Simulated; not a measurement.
**Charge state +1 of Cl_C in SiC (F-43m)**

One charge state (+1) of a substitutional impurity in SiC (F-43m), run in a cell of 54 host atoms with 1 C taken out and 1 Cl put in.

Method: plane-wave PAW DFT, r2SCAN; relaxation and single points of a defect supercell at fixed charge in a uniform background.

## 1. The structure

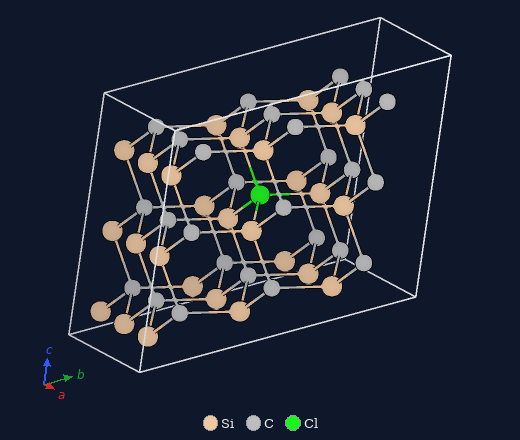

Start, viewed slightly off an axis; silicon light orange, carbon light grey, chlorine green.

The cell holds 54 atoms: 27 Si, 26 C and 1 Cl. Cell: a = 9.242 Å, b = 9.242 Å, c = 9.242 Å, α = 60.0°, β = 60.0°, γ = 60.0°. It derives from SiC (space group F-43m). Nearest the centre at fractional (0.417, 0.417, 0.417): Cl28 at 0.00 Å, Si29 at 1.89 Å, Si33 at 1.89 Å, Si45 at 1.89 Å, Si27 at 1.89 Å, C46 at 3.08 Å, C34 at 3.08 Å, C16 at 3.08 Å. The cell carries charge +1.

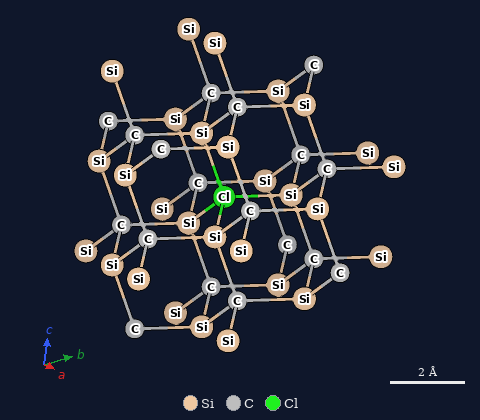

The atoms within 5 Å of the centre.

Screening for the image-charge correction: ε∞ = 7.06, ε0 = 10.43, computed on the host (DFPT, PBEsol, on the r2SCAN cell), and a cell off the functional's own equilibrium shifts the ionic part.

The cell's shortest repeat is 9.2 Å.

The total moment is held at 2 μB.

## 2. Geometry, r2SCAN

Random displacements of about 0.05 Å break the site symmetry at the start, so that the relaxation can reach a distorted minimum if there is one. Forces are taken on a 2×2×2 shifted mesh. The cell holds 1 electron fewer than the neutral one, with a uniform background that keeps it neutral on the whole. The moment is locked at 2 μB to get this spin state; other moments, where tried, are runs of their own.

Contents of qp1_M2.relax/input.yaml:

```yaml
crystal:
  lattice:
    - [0.0, 6.53488873, 6.53488873]
    - [6.53488873, 0.0, 6.53488873]
    - [6.53488873, 6.53488873, 0.0]
  atoms:
    - { symbol: Si, position: [0.0, 0.0, 0.0] }
    - { symbol: C, position: [0.08333333, 0.08333333, 0.08333333] }
    - { symbol: Si, position: [0.0, 0.0, 0.33333333] }
    - { symbol: C, position: [0.08333333, 0.08333333, 0.41666667] }
    - { symbol: Si, position: [0.0, 0.0, 0.66666667] }
    - { symbol: C, position: [0.08333333, 0.08333333, 0.75] }
    - { symbol: Si, position: [0.0, 0.33333333, 0.0] }
    - { symbol: C, position: [0.08333333, 0.41666667, 0.08333333] }
    - { symbol: Si, position: [0.0, 0.33333333, 0.33333333] }
    - { symbol: C, position: [0.08333333, 0.41666667, 0.41666667] }
    - { symbol: Si, position: [0.0, 0.33333333, 0.66666667] }
    - { symbol: C, position: [0.08333333, 0.41666667, 0.75] }
    - { symbol: Si, position: [0.0, 0.66666667, 0.0] }
    - { symbol: C, position: [0.08333333, 0.75, 0.08333333] }
    - { symbol: Si, position: [0.0, 0.66666667, 0.33333333] }
    - { symbol: C, position: [0.08333333, 0.75, 0.41666667] }
    - { symbol: Si, position: [0.0, 0.66666667, 0.66666667] }
    - { symbol: C, position: [0.08333333, 0.75, 0.75] }
    - { symbol: Si, position: [0.33333333, 0.0, 0.0] }
    - { symbol: C, position: [0.41666667, 0.08333333, 0.08333333] }
    - { symbol: Si, position: [0.33333333, 0.0, 0.33333333] }
    - { symbol: C, position: [0.41666667, 0.08333333, 0.41666667] }
    - { symbol: Si, position: [0.33333333, 0.0, 0.66666667] }
    - { symbol: C, position: [0.41666667, 0.08333333, 0.75] }
    - { symbol: Si, position: [0.33333333, 0.33333333, 0.0] }
    - { symbol: C, position: [0.41666667, 0.41666667, 0.08333333] }
    - { symbol: Si, position: [0.33333333, 0.33333333, 0.33333333] }
    - { symbol: Cl, position: [0.41666667, 0.41666667, 0.41666667] }
    - { symbol: Si, position: [0.33333333, 0.33333333, 0.66666667] }
    - { symbol: C, position: [0.41666667, 0.41666667, 0.75] }
    - { symbol: Si, position: [0.33333333, 0.66666667, 0.0] }
    - { symbol: C, position: [0.41666667, 0.75, 0.08333333] }
    - { symbol: Si, position: [0.33333333, 0.66666667, 0.33333333] }
    - { symbol: C, position: [0.41666667, 0.75, 0.41666667] }
    - { symbol: Si, position: [0.33333333, 0.66666667, 0.66666667] }
    - { symbol: C, position: [0.41666667, 0.75, 0.75] }
    - { symbol: Si, position: [0.66666667, 0.0, 0.0] }
    - { symbol: C, position: [0.75, 0.08333333, 0.08333333] }
    - { symbol: Si, position: [0.66666667, 0.0, 0.33333333] }
    - { symbol: C, position: [0.75, 0.08333333, 0.41666667] }
    - { symbol: Si, position: [0.66666667, 0.0, 0.66666667] }
    - { symbol: C, position: [0.75, 0.08333333, 0.75] }
    - { symbol: Si, position: [0.66666667, 0.33333333, 0.0] }
    - { symbol: C, position: [0.75, 0.41666667, 0.08333333] }
    - { symbol: Si, position: [0.66666667, 0.33333333, 0.33333333] }
    - { symbol: C, position: [0.75, 0.41666667, 0.41666667] }
    - { symbol: Si, position: [0.66666667, 0.33333333, 0.66666667] }
    - { symbol: C, position: [0.75, 0.41666667, 0.75] }
    - { symbol: Si, position: [0.66666667, 0.66666667, 0.0] }
    - { symbol: C, position: [0.75, 0.75, 0.08333333] }
    - { symbol: Si, position: [0.66666667, 0.66666667, 0.33333333] }
    - { symbol: C, position: [0.75, 0.75, 0.41666667] }
    - { symbol: Si, position: [0.66666667, 0.66666667, 0.66666667] }
    - { symbol: C, position: [0.75, 0.75, 0.75] }
  host:
    repeats: [3, 3, 3]
    atoms:
      - { symbol: Si, position: [0.0, 0.0, 0.0] }
      - { symbol: C, position: [0.25, 0.25, 0.25] }
total_charge: 1
basis:
  ecutwfc: 500
  xc_grid: 2
hamiltonian:
  xc: r2scan
  pseudopotentials: { kind: paw, paw: { folder: soft_1 } }
kpoints:
  mp_grid: { grid: [2, 2, 2], shift: [0.5, 0.5, 0.5] }
magnetization:
  spin_polarized: true
  initial_magnetization: 2
  spin_locking: { lock_magnetization: hard }
scf:
  occupations: { method: fixed }
  max_iter: 100
output:
  forces: true
  charged_corrections:
    epsilon: 7.06
    static_epsilon: 10.43
    defect_position: [0.416667, 0.416667, 0.416667]
relax:
  f_tol: 0.02
  max_steps: 80
  random_displacement: { amplitude: 0.05, seed: 7179 }
checkpoint:
  write: "../qp1_M2.relax.run"
  compress: false
  write_wavefunctions: true
  write_every: 100000
```

Run with:

```bash
dft run input.yaml --threads 4 --pin off --max-ram 7536MiB --backend cpu --events-out ev --progress --plain --runs-dir out
```

Numbers of over 12 decimals in the logs are rounded to 6 here.

What it wrote:

```text
[... repeated set-up lines and file paths are left out, and long positions are rounded to six places ...]
Warning: This run holds its total moment fixed (magnetization.spin_locking.lock_magnetization: hard) and mixes its density by anderson or broyden (scf.mixing.algorithm, typed or taken by auto). [...]
Engine: dft, x86_64-unknown-linux-gnu
Pseudopotentials: kind: paw
Pseudopotential: Si, paw, valence charge 4, recommended cutoff 500 eV (meta_gga), soft_1/Si.paw
Pseudopotential: C, paw, valence charge 4, recommended cutoff 500 eV (meta_gga), soft_1/C.paw
Pseudopotential: Cl, paw, valence charge 7, recommended cutoff 500 eV (meta_gga), soft_1/Cl.paw
Functional definition: r2SCAN
  parameter k0 = 0.174
  parameter k1 = 0.065
  parameter a1 = 4.9479
  exchange = r2scan_x(k0 = k0, k1 = k1, a1 = a1)
  correlation = r2scan_c
Crystal: 54 atoms, lattice volume = 558.142 Å³
Basis set: ecut = 500 eV, 14163 PW (Γ), exchange–correlation on 144×144×144 points (8 copies of the dense FFT grid, shifted against one another)
Bands: 164, of which v1, the nominal top of the filled ones, is band 109 counted from 1 (108 counted from 0)
Symmetry: 1 space group operations
k-points: 4 of 8 (time reversal used)
Non-local potential: Si, projectors of the file, l = 0: 2, l = 1: 2, l = 2: 1
Non-local potential: C, projectors of the file, l = 0: 2, l = 1: 2, l = 2: 1
Non-local potential: Cl, projectors of the file, l = 0: 2, l = 1: 2, l = 2: 1
PAW form: soft (Blöchl's): semilocal exchange-correlation on the pseudo side does not see the compensation charge
PAW frozen core: Si, regenerated for the run's functional (the file was generated under x = pbe(κ = 0.804, μ = 0.219515), c = pbe(β = 0.066725))
PAW frozen core: C, regenerated for the run's functional (the file was generated under x = pbe(κ = 0.804, μ = 0.219515), c = pbe(β = 0.066725))
PAW frozen core: Cl, regenerated for the run's functional (the file was generated under x = pbe(κ = 0.804, μ = 0.219515), c = pbe(β = 0.066725))
PAW one-centre angular grid: Si, 302 points (default); XC on 160 Gauss nodes
PAW one-centre angular grid: C, 302 points (default); XC on 219 of its mesh's 2255 points in the sphere
PAW one-centre angular grid: Cl, 302 points (default); XC on 160 Gauss nodes
Initial density: superposition of atomic densities (chi_scale 0.1, normalization cell, long waves kept (reshape's long-wave potential 0.29 eV rms))
Starting moments: Σ|m| = 2 μB on 54 of 54 sites
Initial wavefunctions: pseudopotential atomic-orbital guess
Functional: x = r2scan, c = r2scan; τ floored in thin density (d = 2e-4 eV/Å³)
SCF iter   1: F=—  HF=-24945.650541 eV  |F-HF|=—  |Δ(HF+E_count)|=         —  Δρ=7.67e-2 (↑7.46e-2 ↓7.67e-2)  dr2=2.00e2  dr2_τ=3.91e0  dr2_m=1.58e-2  M=2.000 μB ∫|m|=2.000 μB  β_m=1.20  ethr=3.10e-3  ⟨swp⟩=5.0  Hψ=4571  notcnv=0  defer=400
preconditioner: auto → Resta (q_TF=auto, 2.333 Å⁻¹)  ε∞=3.8  [insulator: Δε(μ)=0.030 eV  Ē_g=13.802 eV  n_scr=112 (ndim 8)  ℏωp=23.2 eV  f_vac=0.000  ε∞_Penn≈3.8]
spin=Collinear: Resta preconditioning applied to the charge; magnetization (m = ρ↑ − ρ↓) channel mixes plain (no charge-response kernel on spin).
SCF iter   2: F=—  HF=-24906.900353 eV  |F-HF|=—  |Δ(HF+E_count)|=    3.88e1  Δρ=4.40e-2 (↑4.33e-2 ↓4.40e-2)  dr2=6.54e1  dr2_τ=2.27e-1  dr2_m=1.06e-2  M=2.000 μB ∫|m|=2.025 μB  β_m=1.20  ethr=3.10e-3  ⟨swp⟩=4.0  Hψ=2458  notcnv=0  defer=414  κ⁻¹=1.0e0(r=1)
SCF iter   3: F=—  HF=-24894.290589 eV  |F-HF|=—  |Δ(HF+E_count)|=    1.26e1  Δρ=1.66e-2 (↑1.66e-2 ↓1.61e-2)  dr2=4.27e0  dr2_τ=3.23e-2  dr2_m=2.20e-2  M=2.000 μB ∫|m|=2.132 μB  β_m=1.20  ethr=3.10e-3  ⟨swp⟩=6.8  Hψ=4147  notcnv=0  defer=423  κ⁻¹=5.4e-2(r=2)
SCF iter   4: F=—  HF=-24894.630699 eV  |F-HF|=—  |Δ(HF+E_count)|=   3.40e-1  Δρ=1.21e-2 (↑1.21e-2 ↓1.21e-2)  dr2=2.30e0  dr2_τ=9.41e-3  dr2_m=6.58e-4  M=2.000 μB ∫|m|=2.073 μB  β_m=1.20  ethr=1.96e-3  ⟨swp⟩=2.8  Hψ=1378  notcnv=0  defer=421  κ⁻¹=3.5e-3(r=3)
SCF iter   5: F=—  HF=-24894.938258 eV  |F-HF|=—  |Δ(HF+E_count)|=   3.08e-1  Δρ=2.71e-3 (↑2.36e-3 ↓2.71e-3)  dr2=1.97e-1  dr2_τ=2.51e-3  dr2_m=2.87e-3  M=2.000 μB ∫|m|=2.065 μB  β_m=1.20  ethr=1.06e-3  ⟨swp⟩=4.5  Hψ=1752  notcnv=0  defer=423  κ⁻¹=4.0e-4(r=4)
SCF iter   6: F=—  HF=-24894.946430 eV  |F-HF|=—  |Δ(HF+E_count)|=   8.17e-3  Δρ=1.63e-3 (↑1.63e-3 ↓1.57e-3)  dr2=5.32e-2  dr2_τ=2.60e-4  dr2_m=1.39e-4  M=2.000 μB ∫|m|=2.061 μB  β_m=1.20  ethr=9.04e-5  ⟨swp⟩=4.5  Hψ=2127  notcnv=0  defer=424  κ⁻¹=2.1e-4(r=5)
SCF iter   7: F=—  HF=-24894.950363 eV  |F-HF|=—  |Δ(HF+E_count)|=   3.93e-3  Δρ=5.24e-4 (↑5.24e-4 ↓5.05e-4)  dr2=3.62e-3  dr2_τ=4.52e-5  dr2_m=1.27e-4  M=2.000 μB ∫|m|=2.061 μB  β_m=1.20  ethr=2.44e-5  ⟨swp⟩=5.1  Hψ=1849  notcnv=0  defer=424  κ⁻¹=3.2e-5(r=6)
SCF iter   8: F=—  HF=-24894.951387 eV  |F-HF|=—  |Δ(HF+E_count)|=   1.02e-3  Δρ=3.32e-4 (↑3.32e-4 ↓3.17e-4)  dr2=1.49e-3  dr2_τ=1.00e-5  dr2_m=7.78e-6  M=2.000 μB ∫|m|=2.060 μB  β_m=1.20  ethr=1.66e-6  ⟨swp⟩=3.0  Hψ=2222  notcnv=0  defer=424  κ⁻¹=3.4e-6(r=7)
SCF iter   9: F=—  HF=-24894.951817 eV  |F-HF|=—  |Δ(HF+E_count)|=   4.31e-4  Δρ=1.29e-4 (↑1.17e-4 ↓1.29e-4)  dr2=1.95e-4  dr2_τ=1.93e-6  dr2_m=4.50e-6  M=2.000 μB ∫|m|=2.059 μB  β_m=1.20  ethr=6.85e-7  ⟨swp⟩=2.8  Hψ=1811  notcnv=0  defer=424  κ⁻¹=9.2e-7(r=8)
SCF iter  10: F=—  HF=-24894.951938 eV  |F-HF|=—  |Δ(HF+E_count)|=   1.21e-4  Δρ=3.33e-5 (↑3.26e-5 ↓3.33e-5)  dr2=1.86e-5  dr2_τ=1.34e-7  dr2_m=7.01e-7  M=2.000 μB ∫|m|=2.059 μB  β_m=1.20  ethr=8.95e-8  ⟨swp⟩=2.9  Hψ=1753  notcnv=0  defer=424  κ⁻¹=2.9e-7(r=8)
SCF iter  11: F=—  HF=-24894.951943 eV  |F-HF|=—  |Δ(HF+E_count)|=   4.78e-6  Δρ=1.76e-5 (↑1.72e-5 ↓1.76e-5)  dr2=5.90e-6  dr2_τ=2.35e-8  dr2_m=5.12e-8  M=2.000 μB ∫|m|=2.059 μB  β_m=1.20  ethr=4.59e-9  ⟨swp⟩=4.6  Hψ=3920  notcnv=0  κ⁻¹=1.3e-6(r=8)
SCF iter  12: F=-24894.951944 eV  HF=-24894.951943 eV  |F-HF|=1.88e-7  |Δ(HF+E_count)|=   1.67e-7  Δρ=7.46e-6 (↑7.46e-6 ↓7.30e-6)  dr2=8.76e-7  dr2_τ=8.08e-9  dr2_m=3.12e-8  M=2.000 μB ∫|m|=2.059 μB  ethr=2.71e-9  ⟨swp⟩=4.0  Hψ=3104  notcnv=0
SCF 1 converged in 12 iterations: F = -24894.951944 eV  dr2 = 8.76e-7
  greatest PAW one-centre occupation: 0.924 electrons in one spin orbital (limit 2), on the Cl atom at site 27 (counted from 0), in its partial waves of l = 0
relax step   1: F+E_penalty+E_count = -24894.95194360 eV  Δ(F+E_penalty+E_count) = +0.000e0 eV  max|allowed force component| = 6.214e0 eV/Å  Δτ_max = 0.0000 Å  (12 SCF iters, dr2 threshold 1.00e-5 eV, accepted)
[... the SCF cycles and remarks between the steps are left out from here to the last step ...]
[...]
SCF iter   1: F=—  HF=-24903.420035 eV  |F-HF|=—  |Δ(HF+E_count)|=         —  Δρ=3.43e-5 (↑3.43e-5 ↓3.20e-5)  dr2=3.03e-5  dr2_τ=5.80e-6  dr2_m=8.04e-7  M=2.000 μB ∫|m|=2.106 μB  β_m=1.20  ethr=9.17e-8  ⟨swp⟩=4.5  Hψ=2610  notcnv=0  defer=424
SCF iter   2: F=—  HF=-24903.419819 eV  |F-HF|=—  |Δ(HF+E_count)|=   2.16e-4  Δρ=2.32e-5 (↑2.32e-5 ↓2.18e-5)  dr2=1.40e-5  dr2_τ=1.89e-8  dr2_m=4.75e-8  M=2.000 μB ∫|m|=2.106 μB  β_m=1.20  ethr=1.39e-8  ⟨swp⟩=2.0  Hψ=2212  notcnv=0  defer=417  κ⁻¹=1.0e0(r=1)
SCF iter   3: F=—  HF=-24903.419817 eV  |F-HF|=—  |Δ(HF+E_count)|=   2.60e-6  Δρ=1.22e-5 (↑1.12e-5 ↓1.22e-5)  dr2=3.17e-6  dr2_τ=6.21e-9  dr2_m=1.11e-8  M=2.000 μB ∫|m|=2.106 μB  β_m=1.20  ethr=6.44e-9  ⟨swp⟩=2.0  Hψ=1550  notcnv=0  defer=417  κ⁻¹=2.0e-1(r=2)
SCF iter   4: F=—  HF=-24903.419817 eV  |F-HF|=—  |Δ(HF+E_count)|=   1.76e-7  Δρ=4.49e-6 (↑4.06e-6 ↓4.49e-6)  dr2=3.41e-7  dr2_τ=1.19e-9  dr2_m=7.41e-9  M=2.000 μB ∫|m|=2.106 μB  β_m=1.20  ethr=1.46e-9  ⟨swp⟩=2.0  Hψ=1576  notcnv=0  defer=417  κ⁻¹=1.1e-2(r=3)
SCF iter   5: F=—  HF=-24903.419817 eV  |F-HF|=—  |Δ(HF+E_count)|=   9.62e-8  Δρ=2.30e-6 (↑2.30e-6 ↓2.28e-6)  dr2=1.12e-7  dr2_τ=3.53e-10  dr2_m=3.44e-10  M=2.000 μB ∫|m|=2.106 μB  β_m=1.20  ethr=4.59e-11  ⟨swp⟩=4.8  Hψ=3941  notcnv=0  κ⁻¹=2.1e-3(r=4)
SCF iter   6: F=—  HF=-24903.419817 eV  |F-HF|=—  |Δ(HF+E_count)|=   2.41e-8  Δρ=8.69e-7 (↑7.98e-7 ↓8.69e-7)  dr2=1.24e-8  dr2_τ=6.60e-11  dr2_m=4.43e-10  M=2.000 μB ∫|m|=2.106 μB  β_m=1.20  ethr=4.59e-11  ⟨swp⟩=4.0  Hψ=3726  notcnv=0  κ⁻¹=4.3e-4(r=5)
SCF iter   7: F=-24903.419817 eV  HF=-24903.419817 eV  |F-HF|=1.82e-10  |Δ(HF+E_count)|=   4.89e-9  Δρ=4.62e-7 (↑4.62e-7 ↓4.58e-7)  dr2=4.81e-9  dr2_τ=1.61e-11  dr2_m=3.50e-11  M=2.000 μB ∫|m|=2.106 μB  ethr=5.68e-12  ⟨swp⟩=3.1  Hψ=2648  notcnv=0
SCF 11 converged in 7 iterations: F = -24903.419817 eV  dr2 = 4.81e-9
relax step  11: F+E_penalty+E_count = -24903.41981667 eV  Δ(F+E_penalty+E_count) = -5.194e-5 eV  max|allowed force component| = 3.662e-3 eV/Å  Δτ_max = 0.0013 Å  (7 SCF iters, accepted)
NSCF: frozen V_eff on 4 k-points
the band table was solved once a step of the walk had ended and its energy, with any forces and stress, was formed, with the checks that follow a solve (7768 applications of the Hamiltonian). They found nothing against the state; [...]
iter 1 solved again at ethr=2.21e-12 eV; its pass at ethr=3.10e-3 eV (dr2=4.83e-9 eV) is discarded
SCF iter   1: F=—  HF=-24903.419817 eV  |F-HF|=—  |Δ(HF+E_count)|=         —  Δρ=4.62e-7 (↑4.62e-7 ↓4.58e-7)  dr2=4.81e-9  dr2_τ=1.61e-11  dr2_m=3.53e-11  M=2.000 μB ∫|m|=2.106 μB  β_m=1.20  ethr=2.21e-12  ⟨swp⟩=2.2  Hψ=4524  notcnv=0
SCF iter   2: F=-24903.419817 eV  HF=-24903.419817 eV  |F-HF|=1.06e-10  |Δ(HF+E_count)|=  3.42e-10  Δρ=3.39e-7 (↑3.31e-7 ↓3.39e-7)  dr2=2.57e-9  dr2_τ=8.18e-12  dr2_m=1.74e-12  M=2.000 μB ∫|m|=2.106 μB  ethr=2.20e-12  ⟨swp⟩=2.0  Hψ=2109  notcnv=0
SCF 12 converged in 2 iterations: F = -24903.419817 eV  dr2 = 2.57e-9
NSCF: frozen V_eff on 4 k-points
the band table was solved once a step of the walk had ended and its energy, with any forces and stress, was formed, with the checks that follow a solve (4886 applications of the Hamiltonian). They found nothing against the state; [...]
SCF converged after 2 iterations
Stability not checked: this state was not tested for a lower state beside it, because the mixer in use, unlike msr1, does not test its closes by its own steps (another_mixer; see scf.mixing.algorithm and scf.lower_state_search)
Magnetization: 2.0000 μB (110.0000 up, 108.0000 down)
Absolute magnetization: 2.1099 μB (∫|ρ↑−ρ↓|, with the PAW one-centre terms)
Spin contamination: 0.0100 ħ² per cell (⟨S²⟩ above its minimum at these occupations)
Per-site moments (μB) at R_I (Å): [(0.00274581, 0.776839), (0.010054, 0.773896), (0.00586346, 0.773391), [... 51 left out ...]
Free energy (F): -24903.419817 eV
Harris-Foulkes:  -24903.419817 eV  (|F-HF|=1.06e-10)
Internal energy: -24903.419817 eV  (E = F + TS)
E sigma→0 (E₀):  -24903.419817 eV
Fermi energy:    11.634212 (↑ 11.740144, ↓ 9.374022) eV
--- Per-component energies (eV) ---
  E_band       = 706.456519
  E_kinetic    = 3683.535442
  E_local      = -2613.689375  (includes V_loc(G=0)·N_el)
  E_nonlocal   = 1196.177874
  E_hartree    = 889.170227
  E_xc         = -2792.704591
  E_vxc        = -3240.809016  (∫ρ·V_xc dr)
  E_paw        = -17303.831429  (= ΣΔE_a)
  E_vpaw       = -248.204351  (= ΣTr[D̂ρ^β])
  E_aug_tail   = 0.000410  (compensation charges beyond the density's cutoff)
  E_vtau       = 151.105169  (kinetic-family band-sum trace: ∫τ·v_τ [+ j·A + Jᵃ·Aᵃ] dr)
  E_ewald      = -7959.234153
  E_core_change = -2.844221  (= ΣΔE_core)
  E_smearing   = -0.000000  (= −TS)
  E_closure    = -0.000000  (closes the sum)
  E_deformation_potential = 18.252681  (in the stress; not in F)
  Σ components = -24903.419817   (vs F -24903.419817, Δ=0.00e0)
--- Forces (eV/Å), atoms counted from 1 ---
  atom   1  Si     0.00076881     0.00076583     0.00092784
  atom   2  C     -0.00063357    -0.00029659    -0.00098127
  [... 9 atoms left out ...]
  atom  12  C      0.00041132    -0.00092615    -0.00053169
  [... 3 atoms left out ...]
  atom  16  C     -0.00014509    -0.00027323    -0.00038475
  [... 10 atoms left out ...]
  atom  27  Si     0.00171984     0.00178132     0.00102349
  atom  28  Cl     0.00156964    -0.00062514     0.00088207
  atom  29  Si    -0.00136219    -0.00139253     0.00361086
  atom  30  C     -0.00091540    -0.00038513     0.00148852
  [... 2 atoms left out ...]
  atom  33  Si     0.00051255     0.00222698    -0.00093737
  atom  34  C     -0.00001266     0.00088452     0.00077875
  [... 10 atoms left out ...]
  atom  45  Si     0.00086184     0.00141830     0.00121667
  atom  46  C      0.00195405    -0.00132308    -0.00044390
  [... 8 atoms left out ...]
  max |Σ_I F_I| component: 3.61e-3 eV/Å
--- Charged-cell corrections in eV (Makov–Payne, q = +1.000 e, ε = 10.430) ---
  F (periodic)     = -24903.419817  (uncorrected; the corrections below are reported, never added to it)
  E_corr1          = +0.242156  (monopole, q²α_M/2εL)
  F Makov-Payne    = -24903.177660  (F + E_corr1; no measured alignment; for a localised charge, not one spread in a band: unchecked)
  no potential alignment in this run, which stands beside a crystal: run the host's input off dft write-host-input, and read the two finished runs by dft place-levels (neither reads a slab, a wire or a sheet, whose cell leaves a vacuum)
--- Band table (eV; the first three rows and the last of 8) ---
  k-point 0 ↑: bands = ["-9.6666", "-6.4734", "-5.4857", "-4.9514", [... 156 left out ...] "18.3677", "18.4015", "18.4352", "18.5193"]
  k-point 1 ↑: bands = ["-9.6642", "-6.1967", "-5.7985", "-5.4236", [... 156 left out ...] "18.1575", "18.1780", "18.2932", "18.3637"]
  [... further k-points left out ...]
--- Relaxed structure (11 steps of the walk, 11 accepted, 0 SCFs on fresh bases) ---
  F+E_penalty+E_count = -24903.41981667 eV   max|allowed force component| = 3.662e-3 eV/Å
  atoms:
    - { symbol: Si, position: [0.000293, 0.000448, -0.001406] }
    - { symbol: C, position: [0.082725, 0.082884, 0.083318] }
    [... 9 atoms left out ...]
    - { symbol: C, position: [0.078380, 0.420311, 0.748810] }
    [... 3 atoms left out ...]
    - { symbol: C, position: [0.082387, 0.751198, 0.415954] }
    [... 10 atoms left out ...]
    - { symbol: Si, position: [0.309771, 0.309931, 0.307085] }
    - { symbol: Cl, position: [0.415817, 0.415957, 0.416879] }
    - { symbol: Si, position: [0.311061, 0.311214, 0.734887] }
    - { symbol: C, position: [0.419679, 0.419836, 0.749172] }
    [... 2 atoms left out ...]
    - { symbol: Si, position: [0.320714, 0.709931, 0.317425] }
    - { symbol: C, position: [0.417878, 0.752106, 0.415601] }
    [... 10 atoms left out ...]
    - { symbol: Si, position: [0.709745, 0.320877, 0.317438] }
    - { symbol: C, position: [0.751960, 0.418029, 0.415598] }
    [... 8 atoms left out ...]
```

Run time: 3.7 min. Hardware: 4 threads of Intel Xeon 6975P-C (Granite Rapids), shared host; peak memory 3.4 GiB; 14 min of CPU time.

[end of part 1 of 2]

[Logs are printed without paths, hosts, clocks, repeated set-up lines and the standing remarks that a program may print on its own settings, such as how far it seeks lower states.]

[Hosts, paths, dates, database ids (printed as entryN), source tags and the programs' standing remarks are cut or masked in the printed files.]

[A defect's name tells the site on which it was built; relaxed atoms can leave that site.]

[For some hosts the program warned that the k-mesh of the response run may be too coarse for force constants and the static dielectric constant; such warnings are not shown here.]
